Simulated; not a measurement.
# Geometry relaxation, with input and output: W4CO (part 1 of 2)

System: W4CO (slab, 6 atoms in the cell).
Method: DFT r2SCAN, scalar-relativistic, plane waves, PAW, no spin polarisation.

The structure derives from an entry of the Crystallography Open Database. The input holds or restrains some coordinates. Forces given for the steps count only the free coordinates. It belongs to a series of runs on one base structure; here: CO put at a bridge W-W site.

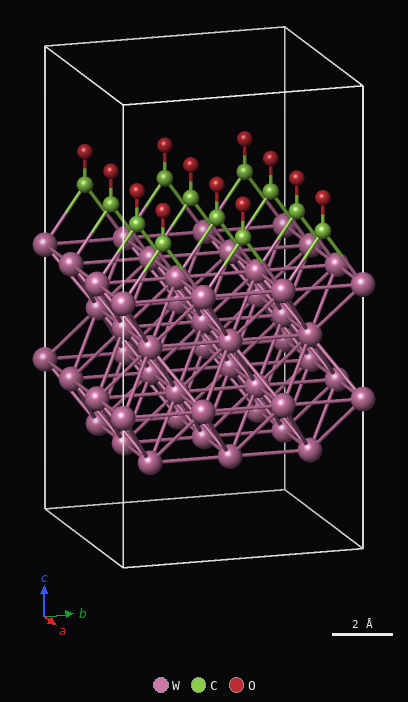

The structure as given in the input (ball-and-stick view of the 3 × 3 repeat of the cell, with the vacuum cut short, seen slightly off an axis). An atom can appear more than once, as a periodic image.

### Input file
```yaml
crystal:
  lattice:
    - [2.8405558791, 0.0, 0.0]
    - [0.0, 2.8405558791, 0.0]
    - [0.0, 0.0, 26.1757289734]
  atoms:
    - { symbol: W, position: [0.5, 0.5, 0.3247283011] }
    - { symbol: W, position: [0.0, 0.0, 0.4014626044] }
    - { symbol: W, position: [0.5, 0.5, 0.4785760338] }
    - { symbol: W, position: [0.0, 0.0, 0.5541497059] }
    - { symbol: C, position: [0.0, 0.5, 0.6297922984] }
    - { symbol: O, position: [0.0, 0.5, 0.6737261273] }
basis:
  ecutwfc: 500
kpoints:
  mp_grid: { grid: [10, 10, 1] }
hamiltonian:
  xc: r2scan
scf:
  occupations: { method: gaussian, width: 0.1 }
output:
  forces: true
  eigenvalues: true
relax:
  adjacent_minimum: "off"
  f_tol: 0.03
  max_steps: 70
  constraints: [{ sites: [0, 1] }]
efield:
  axis: 3
  dipole_correction: true
  ramp_width: 0.04
```

Machine: 2 threads of Intel Xeon (Granite Rapids), 192 GiB of memory available, shared host.

Launch command:
```bash
dft run input.yaml --threads 2 --pin off --max-ram 5120MiB --backend cpu --events-out ev --progress --plain --runs-dir out
```

### What the program printed
```
Engine: dft, x86_64-unknown-linux-gnu
Pseudopotentials: kind: paw
Pseudopotential: W, paw, valence charge 14, recommended cutoff 500 eV (meta_gga), W.paw
Pseudopotential: C, paw, valence charge 4, recommended cutoff 500 eV (meta_gga), C.paw
Pseudopotential: O, paw, valence charge 6, recommended cutoff 500 eV (meta_gga), O.paw
Functional definition: r2SCAN
  parameter k0 = 0.174
  parameter k1 = 0.065
  parameter a1 = 4.9479
  exchange = r2scan_x(k0 = k0, k1 = k1, a1 = a1)
  correlation = r2scan_c
Crystal: 6 atoms, lattice volume = 211.206 Å³
Basis set: ecut = 500 eV, 5407 PW (Γ), exchange–correlation on 96×96×768 points (64 copies of the dense FFT grid, shifted against one another)
Bands: 40, of which v1, the nominal top of the filled ones, is band 33 counted from 1 (32 counted from 0)
Symmetry: 4 space group operations
Space group: Pmm2 (ITA 25), of the structure as read, at distance tolerance 6.0e-5 Å
k-points: 36 of 100
Non-local potential: W, projectors of the file, l = 0: 3, l = 1: 2, l = 2: 2, l = 3: 1
Non-local potential: C, projectors of the file, l = 0: 2, l = 1: 2, l = 2: 1
Non-local potential: O, projectors of the file, l = 0: 2, l = 1: 2, l = 2: 1
PAW form: soft (Blöchl's): semilocal exchange-correlation on the pseudo side does not see the compensation charge
PAW frozen core: W, regenerated for the run's functional (the file was generated under x = pbe(κ = 0.804, μ = 0.2195149727645171), c = pbe(β = 0.06672455060314922))
PAW frozen core: C, regenerated for the run's functional (the file was generated under x = pbe(κ = 0.804, μ = 0.2195149727645171), c = pbe(β = 0.06672455060314922))
PAW frozen core: O, regenerated for the run's functional (the file was generated under x = pbe(κ = 0.804, μ = 0.2195149727645171), c = pbe(β = 0.06672455060314922))
PAW one-centre angular grid: W, 590 points (default); XC on 160 Gauss nodes
PAW one-centre angular grid: C, 302 points (default); XC on 239 of its mesh's 2573 points in the sphere
PAW one-centre angular grid: O, 302 points (default); XC on 160 Gauss nodes
Initial density: superposition of atomic densities (neutral atoms: chi_scale 0, normalization atom), corrected by the library's trained network
Initial wavefunctions: pseudopotential atomic-orbital guess
Functional: x = r2scan, c = r2scan; τ floored in thin density (d = 2e-4 eV/Å³)
SCF iter   1: F=—  HF=-42403.230863 eV  |F-HF|=—  |Δ(HF+E_count)|=         —  Δρ=1.94e-2  dr2=2.34e1  dr2_τ=5.92e-1  ethr=1.77e-3  p=-0.043 e·Å  D=-3.70e-2 V/Å  ΔV_dip=0.97 eV  dr2_dipole=1.02e1  V_vac-E_F(+/−)=6.01/5.04 eV  ⟨swp⟩=8.3  Hψ=7006  notcnv=0
efield: sawtooth ramp at fractional position 0.9792 (placed from the atoms, in the widest stretch of the axis that holds none; the zero of the levels goes with the place), width 0.0400; the density the first Hamiltonian is built on has a dipole p = -0.043 e·Å; the dipole correction subtracts the counter field D = -3.70e-2 V/Å, which shifts the + side's vacuum level by +0.97 eV against the − side's; the planar-averaged density in the ramp window peaks in size at 7.6e-6 e/Å³
preconditioner: auto → LDOS  [metal: Δε(μ)=0.008 eV  Ē_g=5.709 eV  σ=0.100 eV  W_gap=0.05  n_scr=30 (ndim 8)  ℏωp=14.5 eV  f_vac=0.537  D(μ)=7.06/eV (n_scr^D=56)  β→1.0]
SCF iter   2: F=—  HF=-42403.000304 eV  |F-HF|=—  |Δ(HF+E_count)|=   2.31e-1  Δρ=3.74e-3  dr2=4.12e-2  dr2_τ=9.56e-2  ethr=1.77e-3  p=-0.078 e·Å  D=-6.66e-2 V/Å  ΔV_dip=1.74 eV  dr2_dipole=1.64e-3  V_vac-E_F(+/−)=6.40/4.65 eV  ⟨swp⟩=2.2  Hψ=1897  notcnv=0  defer=52
SCF iter   3: F=—  HF=-42403.047227 eV  |F-HF|=—  |Δ(HF+E_count)|=   4.69e-2  Δρ=1.67e-3  dr2=1.85e-2  dr2_τ=8.51e-4  ethr=6.24e-5  p=-0.076 e·Å  D=-6.55e-2 V/Å  ΔV_dip=1.72 eV  dr2_dipole=7.98e-3  V_vac-E_F(+/−)=6.37/4.65 eV  ⟨swp⟩=2.8  Hψ=2752  notcnv=0  defer=55
SCF iter   4: F=—  HF=-42403.046777 eV  |F-HF|=—  |Δ(HF+E_count)|=   4.50e-4  Δρ=4.66e-4  dr2=9.60e-3  dr2_τ=1.40e-4  ethr=2.81e-5  p=-0.079 e·Å  D=-6.80e-2 V/Å  ΔV_dip=1.78 eV  dr2_dipole=4.35e-3  V_vac-E_F(+/−)=6.42/4.64 eV  ⟨swp⟩=2.0  Hψ=1615  notcnv=0  defer=53
SCF iter   5: F=—  HF=-42403.046756 eV  |F-HF|=—  |Δ(HF+E_count)|=   2.09e-5  Δρ=2.29e-4  dr2=2.09e-3  dr2_τ=9.30e-6  ethr=1.45e-5  p=-0.081 e·Å  D=-6.92e-2 V/Å  ΔV_dip=1.81 eV  dr2_dipole=8.46e-4  V_vac-E_F(+/−)=6.44/4.63 eV  ⟨swp⟩=1.2  Hψ=1421  notcnv=0  defer=53
SCF iter   6: F=—  HF=-42403.046727 eV  |F-HF|=—  |Δ(HF+E_count)|=   2.92e-5  Δρ=9.78e-5  dr2=4.33e-4  dr2_τ=8.41e-7  ethr=3.17e-6  p=-0.081 e·Å  D=-6.96e-2 V/Å  ΔV_dip=1.82 eV  dr2_dipole=1.55e-4  V_vac-E_F(+/−)=6.44/4.62 eV  ⟨swp⟩=1.2  Hψ=1457  notcnv=0  defer=53
SCF iter   7: F=-42403.046712 eV  HF=-42403.046723 eV  |F-HF|=1.05e-5  |Δ(HF+E_count)|=   4.02e-6  Δρ=2.41e-5  dr2=9.07e-6  dr2_τ=1.44e-7  ethr=3.41e-8  p=-0.081 e·Å  D=-6.96e-2 V/Å  ΔV_dip=1.82 eV  dr2_dipole=2.48e-6  V_vac-E_F(+/−)=6.44/4.62 eV  ⟨swp⟩=13.9  Hψ=7984  notcnv=0
SCF 1 converged in 7 iterations: F = -42403.046712 eV  dr2 = 9.07e-6
  greatest PAW one-centre occupation: 0.999 electrons in one spin orbital (limit 2), on the W atom at site 0 (counted from 0), in its partial waves of l = 0
relax step   1: F+E_penalty+E_count = -42403.04671204 eV  Δ(F+E_penalty+E_count) = +0.000e0 eV  max|allowed force component| = 2.253e0 eV/Å  Δτ_max = 0.0000 Å  (7 SCF iters, dr2 threshold 2.25e-5 eV, accepted)
Initial density: handed on by an earlier stage of this run
Initial wavefunctions: those handed on with the density
SCF iter   1: F=—  HF=-42402.587068 eV  |F-HF|=—  |Δ(HF+E_count)|=         —  Δρ=2.73e-2  dr2=1.05e1  dr2_τ=6.28e0  ethr=3.10e-3  p=-0.081 e·Å  D=-6.96e-2 V/Å  ΔV_dip=1.82 eV  dr2_dipole=2.76e0  V_vac-E_F(+/−)=6.45/4.63 eV  ⟨swp⟩=6.2  Hψ=5091  notcnv=0  defer=11
efield: sawtooth ramp at fractional position 0.9792 (handed on by an earlier solve), width 0.0400; the density the first Hamiltonian is built on has a dipole p = -0.081 e·Å; the dipole correction subtracts the counter field D = -6.96e-2 V/Å, which shifts the + side's vacuum level by +1.82 eV against the − side's; the planar-averaged density in the ramp window peaks in size at 9.3e-7 e/Å³
preconditioner: auto → LDOS  [metal: Δε(μ)=0.026 eV  Ē_g=5.633 eV  σ=0.100 eV  W_gap=0.14  n_scr=30 (ndim 8)  ℏωp=14.5 eV  f_vac=0.545  D(μ)=6.15/eV (n_scr^D=38)  β→1.0]
SCF iter   2: F=—  HF=-42403.280560 eV  |F-HF|=—  |Δ(HF+E_count)|=   6.93e-1  Δρ=9.65e-3  dr2=3.66e-1  dr2_τ=6.30e-2  ethr=3.10e-3  p=-0.098 e·Å  D=-8.36e-2 V/Å  ΔV_dip=2.19 eV  dr2_dipole=2.53e-3  V_vac-E_F(+/−)=6.81/4.62 eV  ⟨swp⟩=2.3  Hψ=2560  notcnv=0  defer=48
SCF iter   3: F=—  HF=-42403.280211 eV  |F-HF|=—  |Δ(HF+E_count)|=   3.48e-4  Δρ=4.55e-3  dr2=1.87e-1  dr2_τ=9.18e-3  ethr=5.54e-4  p=-0.105 e·Å  D=-9.03e-2 V/Å  ΔV_dip=2.36 eV  dr2_dipole=3.21e-3  V_vac-E_F(+/−)=6.98/4.61 eV  ⟨swp⟩=2.5  Hψ=2861  notcnv=0  defer=47
SCF iter   4: F=—  HF=-42403.261725 eV  |F-HF|=—  |Δ(HF+E_count)|=   1.85e-2  Δρ=1.25e-3  dr2=1.21e-2  dr2_τ=2.90e-4  ethr=2.83e-4  p=-0.107 e·Å  D=-9.18e-2 V/Å  ΔV_dip=2.40 eV  dr2_dipole=1.06e-3  V_vac-E_F(+/−)=7.02/4.62 eV  ⟨swp⟩=2.1  Hψ=2350  notcnv=0  defer=49
SCF iter   5: F=—  HF=-42403.261668 eV  |F-HF|=—  |Δ(HF+E_count)|=   5.72e-5  Δρ=4.93e-4  dr2=2.14e-3  dr2_τ=7.04e-5  ethr=1.84e-5  p=-0.107 e·Å  D=-9.14e-2 V/Å  ΔV_dip=2.39 eV  dr2_dipole=4.18e-4  V_vac-E_F(+/−)=7.02/4.63 eV  ⟨swp⟩=2.3  Hψ=2030  notcnv=0  defer=49
SCF iter   6: F=—  HF=-42403.261608 eV  |F-HF|=—  |Δ(HF+E_count)|=   5.94e-5  Δρ=1.63e-4  dr2=1.39e-4  dr2_τ=6.46e-6  ethr=3.25e-6  p=-0.106 e·Å  D=-9.11e-2 V/Å  ΔV_dip=2.39 eV  dr2_dipole=1.17e-6  V_vac-E_F(+/−)=7.02/4.63 eV  ⟨swp⟩=2.0  Hψ=1880  notcnv=0  defer=49
SCF iter   7: F=-42403.261635 eV  HF=-42403.261636 eV  |F-HF|=1.39e-6  |Δ(HF+E_count)|=   2.76e-5  Δρ=5.51e-5  dr2=1.02e-5  dr2_τ=5.36e-7  ethr=1.52e-7  p=-0.106 e·Å  D=-9.11e-2 V/Å  ΔV_dip=2.38 eV  dr2_dipole=1.59e-6  V_vac-E_F(+/−)=7.02/4.63 eV  ⟨swp⟩=12.5  Hψ=8092  notcnv=0
SCF 2 converged in 7 iterations: F = -42403.261635 eV  dr2 = 1.02e-5
relax step   2: F+E_penalty+E_count = -42403.26163471 eV  Δ(F+E_penalty+E_count) = -2.149e-1 eV  max|allowed force component| = 2.075e0 eV/Å  Δτ_max = 0.1945 Å  (7 SCF iters, dr2 threshold 1.00e-4 eV, accepted)
SCF iter   1: F=—  HF=-42402.804389 eV  |F-HF|=—  |Δ(HF+E_count)|=         —  Δρ=1.68e-2  dr2=3.35e0  dr2_τ=4.23e0  ethr=3.10e-3  p=-0.106 e·Å  D=-9.11e-2 V/Å  ΔV_dip=2.38 eV  dr2_dipole=4.59e-1  V_vac-E_F(+/−)=7.03/4.64 eV  ⟨swp⟩=5.9  Hψ=4236  notcnv=0  defer=19
efield: sawtooth ramp at fractional position 0.9792 (handed on by an earlier solve), width 0.0400; the density the first Hamiltonian is built on has a dipole p = -0.106 e·Å; the dipole correction subtracts the counter field D = -9.11e-2 V/Å, which shifts the + side's vacuum level by +2.38 eV against the − side's; the planar-averaged density in the ramp window peaks in size at 2.0e-6 e/Å³
preconditioner: auto → LDOS  [metal: Δε(μ)=0.010 eV  Ē_g=5.547 eV  σ=0.100 eV  W_gap=0.06  n_scr=30 (ndim 8)  ℏωp=14.5 eV  f_vac=0.548  D(μ)=5.37/eV (n_scr^D=16)  β→1.0]
SCF iter   2: F=—  HF=-42403.361565 eV  |F-HF|=—  |Δ(HF+E_count)|=   5.57e-1  Δρ=7.34e-3  dr2=1.86e-1  dr2_τ=3.53e-2  ethr=3.10e-3  p=-0.099 e·Å  D=-8.44e-2 V/Å  ΔV_dip=2.21 eV  dr2_dipole=1.37e-3  V_vac-E_F(+/−)=6.88/4.67 eV  ⟨swp⟩=2.1  Hψ=2342  notcnv=0  defer=51
SCF iter   3: F=—  HF=-42403.365172 eV  |F-HF|=—  |Δ(HF+E_count)|=   3.61e-3  Δρ=3.02e-3  dr2=1.37e-1  dr2_τ=3.27e-3  ethr=2.82e-4  p=-0.102 e·Å  D=-8.75e-2 V/Å  ΔV_dip=2.29 eV  dr2_dipole=1.13e-2  V_vac-E_F(+/−)=6.95/4.66 eV  ⟨swp⟩=2.8  Hψ=2915  notcnv=0  defer=51
SCF iter   4: F=—  HF=-42403.356853 eV  |F-HF|=—  |Δ(HF+E_count)|=   8.32e-3  Δρ=1.10e-3  dr2=1.60e-2  dr2_τ=1.01e-4  ethr=2.08e-4  p=-0.102 e·Å  D=-8.73e-2 V/Å  ΔV_dip=2.28 eV  dr2_dipole=8.34e-4  V_vac-E_F(+/−)=6.93/4.64 eV  ⟨swp⟩=1.8  Hψ=1681  notcnv=0  defer=51
SCF iter   5: F=—  HF=-42403.357338 eV  |F-HF|=—  |Δ(HF+E_count)|=   4.85e-4  Δρ=3.71e-4  dr2=8.57e-4  dr2_τ=4.02e-5  ethr=2.42e-5  p=-0.102 e·Å  D=-8.72e-2 V/Å  ΔV_dip=2.28 eV  dr2_dipole=3.03e-7  V_vac-E_F(+/−)=6.92/4.63 eV  ⟨swp⟩=2.0  Hψ=1834  notcnv=0  defer=51
SCF iter   6: F=—  HF=-42403.357341 eV  |F-HF|=—  |Δ(HF+E_count)|=   2.58e-6  Δρ=1.11e-4  dr2=4.44e-5  dr2_τ=2.02e-6  ethr=1.52e-7  p=-0.102 e·Å  D=-8.70e-2 V/Å  ΔV_dip=2.28 eV  dr2_dipole=8.39e-6  V_vac-E_F(+/−)=6.91/4.63 eV  ⟨swp⟩=12.7  Hψ=8723  notcnv=0
SCF iter   7: F=-42403.357347 eV  HF=-42403.357351 eV  |F-HF|=4.57e-6  |Δ(HF+E_count)|=   1.08e-5  Δρ=3.71e-5  dr2=6.44e-6  dr2_τ=3.85e-7  ethr=6.73e-8  p=-0.101 e·Å  D=-8.69e-2 V/Å  ΔV_dip=2.28 eV  dr2_dipole=5.36e-7  V_vac-E_F(+/−)=6.91/4.63 eV  ⟨swp⟩=6.8  Hψ=5570  notcnv=0
SCF 3 converged in 7 iterations: F = -42403.357347 eV  dr2 = 6.44e-6
relax step   3: F+E_penalty+E_count = -42403.35734682 eV  Δ(F+E_penalty+E_count) = -9.571e-2 eV  max|allowed force component| = 6.379e-1 eV/Å  Δτ_max = 0.1781 Å  (7 SCF iters, dr2 threshold 1.00e-4 eV, accepted)
SCF iter   1: F=—  HF=-42403.326823 eV  |F-HF|=—  |Δ(HF+E_count)|=         —  Δρ=4.15e-3  dr2=3.64e-1  dr2_τ=2.10e-1  ethr=2.53e-3  p=-0.101 e·Å  D=-8.69e-2 V/Å  ΔV_dip=2.28 eV  dr2_dipole=6.66e-2  V_vac-E_F(+/−)=6.91/4.63 eV  ⟨swp⟩=2.5  Hψ=2376  notcnv=0  defer=43
efield: sawtooth ramp at fractional position 0.9792 (handed on by an earlier solve), width 0.0400; the density the first Hamiltonian is built on has a dipole p = -0.101 e·Å; the dipole correction subtracts the counter field D = -8.69e-2 V/Å, which shifts the + side's vacuum level by +2.28 eV against the − side's; the planar-averaged density in the ramp window peaks in size at 8.3e-7 e/Å³
preconditioner: auto → LDOS  [metal: Δε(μ)=0.022 eV  Ē_g=5.572 eV  σ=0.100 eV  W_gap=0.12  n_scr=30 (ndim 8)  ℏωp=14.5 eV  f_vac=0.546  D(μ)=5.32/eV (n_scr^D=16)  β→1.0]
SCF iter   2: F=—  HF=-42403.376850 eV  |F-HF|=—  |Δ(HF+E_count)|=   5.00e-2  Δρ=1.96e-3  dr2=2.59e-2  dr2_τ=3.27e-3  ethr=5.51e-4  p=-0.102 e·Å  D=-8.74e-2 V/Å  ΔV_dip=2.29 eV  dr2_dipole=2.51e-3  V_vac-E_F(+/−)=6.94/4.65 eV  ⟨swp⟩=2.1  Hψ=2112  notcnv=0  defer=49
SCF iter   3: F=—  HF=-42403.374682 eV  |F-HF|=—  |Δ(HF+E_count)|=   2.17e-3  Δρ=7.72e-4  dr2=6.31e-3  dr2_τ=1.92e-4  ethr=3.92e-5  p=-0.102 e·Å  D=-8.76e-2 V/Å  ΔV_dip=2.29 eV  dr2_dipole=1.46e-4  V_vac-E_F(+/−)=6.94/4.65 eV  ⟨swp⟩=3.1  Hψ=2829  notcnv=0  defer=49
SCF iter   4: F=—  HF=-42403.374269 eV  |F-HF|=—  |Δ(HF+E_count)|=   4.13e-4  Δρ=2.66e-4  dr2=9.07e-4  dr2_τ=4.90e-6  ethr=9.55e-6  p=-0.103 e·Å  D=-8.80e-2 V/Å  ΔV_dip=2.30 eV  dr2_dipole=4.40e-5  V_vac-E_F(+/−)=6.95/4.65 eV  ⟨swp⟩=2.0  Hψ=1873  notcnv=0  defer=49
SCF iter   5: F=-42403.374267 eV  HF=-42403.374281 eV  |F-HF|=1.43e-5  |Δ(HF+E_count)|=   1.20e-5  Δρ=6.74e-5  dr2=2.35e-5  dr2_τ=8.02e-7  ethr=5.82e-8  p=-0.103 e·Å  D=-8.83e-2 V/Å  ΔV_dip=2.31 eV  dr2_dipole=4.83e-7  V_vac-E_F(+/−)=6.96/4.65 eV  ⟨swp⟩=12.8  Hψ=8278  notcnv=0
SCF 4 converged in 5 iterations: F = -42403.374267 eV  dr2 = 2.35e-5
relax step   4: F+E_penalty+E_count = -42403.37426685 eV  Δ(F+E_penalty+E_count) = -1.692e-2 eV  max|allowed force component| = 1.611e-1 eV/Å  Δτ_max = 0.0335 Å  (5 SCF iters, dr2 threshold 3.84e-5 eV, accepted)
iter 1 solved again at ethr=2.39e-4 eV; its pass at ethr=3.10e-3 eV (dr2=1.58e-1 eV) is discarded
SCF iter   1: F=—  HF=-42403.328050 eV  |F-HF|=—  |Δ(HF+E_count)|=         —  Δρ=5.87e-3  dr2=1.51e-1  dr2_τ=4.00e-1  ethr=2.39e-4  p=-0.103 e·Å  D=-8.83e-2 V/Å  ΔV_dip=2.31 eV  dr2_dipole=2.23e-3  V_vac-E_F(+/−)=6.92/4.61 eV  ⟨swp⟩=1.9  Hψ=5073  notcnv=0  defer=53
efield: sawtooth ramp at fractional position 0.9792 (handed on by an earlier solve), width 0.0400; the density the first Hamiltonian is built on has a dipole p = -0.103 e·Å; the dipole correction subtracts the counter field D = -8.83e-2 V/Å, which shifts the + side's vacuum level by +2.31 eV against the − side's; the planar-averaged density in the ramp window peaks in size at 2.7e-6 e/Å³
preconditioner: auto → LDOS  [metal: Δε(μ)=0.016 eV  Ē_g=5.550 eV  σ=0.100 eV  W_gap=0.09  n_scr=30 (ndim 8)  ℏωp=14.5 eV  f_vac=0.544  D(μ)=5.45/eV (n_scr^D=18)  β→1.0]
SCF iter   2: F=—  HF=-42403.377490 eV  |F-HF|=—  |Δ(HF+E_count)|=   4.94e-2  Δρ=1.87e-3  dr2=1.55e-2  dr2_τ=1.48e-3  ethr=2.29e-4  p=-0.106 e·Å  D=-9.05e-2 V/Å  ΔV_dip=2.37 eV  dr2_dipole=1.01e-3  V_vac-E_F(+/−)=7.00/4.64 eV  ⟨swp⟩=2.0  Hψ=2343  notcnv=0  defer=53
SCF iter   3: F=—  HF=-42403.377518 eV  |F-HF|=—  |Δ(HF+E_count)|=   2.75e-5  Δρ=8.68e-4  dr2=5.88e-3  dr2_τ=2.41e-4  ethr=2.34e-5  p=-0.104 e·Å  D=-8.94e-2 V/Å  ΔV_dip=2.34 eV  dr2_dipole=1.63e-9  V_vac-E_F(+/−)=6.98/4.63 eV  ⟨swp⟩=2.4  Hψ=2383  notcnv=0  defer=53
SCF iter   4: F=—  HF=-42403.377108 eV  |F-HF|=—  |Δ(HF+E_count)|=   4.09e-4  Δρ=3.06e-4  dr2=1.03e-3  dr2_τ=1.75e-5  ethr=8.91e-6  p=-0.104 e·Å  D=-8.94e-2 V/Å  ΔV_dip=2.34 eV  dr2_dipole=8.01e-5  V_vac-E_F(+/−)=6.98/4.64 eV  ⟨swp⟩=2.0  Hψ=1918  notcnv=0  defer=53
SCF iter   5: F=—  HF=-42403.377347 eV  |F-HF|=—  |Δ(HF+E_count)|=   2.38e-4  Δρ=1.23e-4  dr2=1.85e-4  dr2_τ=1.21e-6  ethr=1.56e-6  p=-0.104 e·Å  D=-8.94e-2 V/Å  ΔV_dip=2.34 eV  dr2_dipole=6.57e-6  V_vac-E_F(+/−)=6.98/4.64 eV  ⟨swp⟩=1.8  Hψ=1507  notcnv=0  defer=54
SCF iter   6: F=—  HF=-42403.377337 eV  |F-HF|=—  |Δ(HF+E_count)|=   9.89e-6  Δρ=3.01e-5  dr2=1.08e-5  dr2_τ=2.12e-7  ethr=2.81e-7  p=-0.104 e·Å  D=-8.94e-2 V/Å  ΔV_dip=2.34 eV  dr2_dipole=6.09e-7  V_vac-E_F(+/−)=6.98/4.64 eV  ⟨swp⟩=2.0  Hψ=1955  notcnv=0  defer=54
SCF iter   7: F=-42403.377337 eV  HF=-42403.377337 eV  |F-HF|=2.53e-7  |Δ(HF+E_count)|=   1.93e-7  Δρ=7.11e-6  dr2=3.45e-7  dr2_τ=7.41e-9  ethr=2.51e-9  p=-0.104 e·Å  D=-8.94e-2 V/Å  ΔV_dip=2.34 eV  dr2_dipole=7.49e-8  V_vac-E_F(+/−)=6.98/4.64 eV  ⟨swp⟩=13.8  Hψ=7613  notcnv=0
SCF 5 converged in 7 iterations: F = -42403.377337 eV  dr2 = 3.45e-7
relax step   5: F+E_penalty+E_count = -42403.37733689 eV  Δ(F+E_penalty+E_count) = -3.070e-3 eV  max|allowed force component| = 1.287e-1 eV/Å  Δτ_max = 0.0489 Å  (7 SCF iters, dr2 threshold 1.66e-6 eV, accepted)
```

Timing: the r2SCAN relaxation behind this (6 atoms in its input) took 1.7 min (wall time) on 2 threads of Intel Xeon 6975P-C (Granite Rapids). The machine was shared, and the program was a development build.
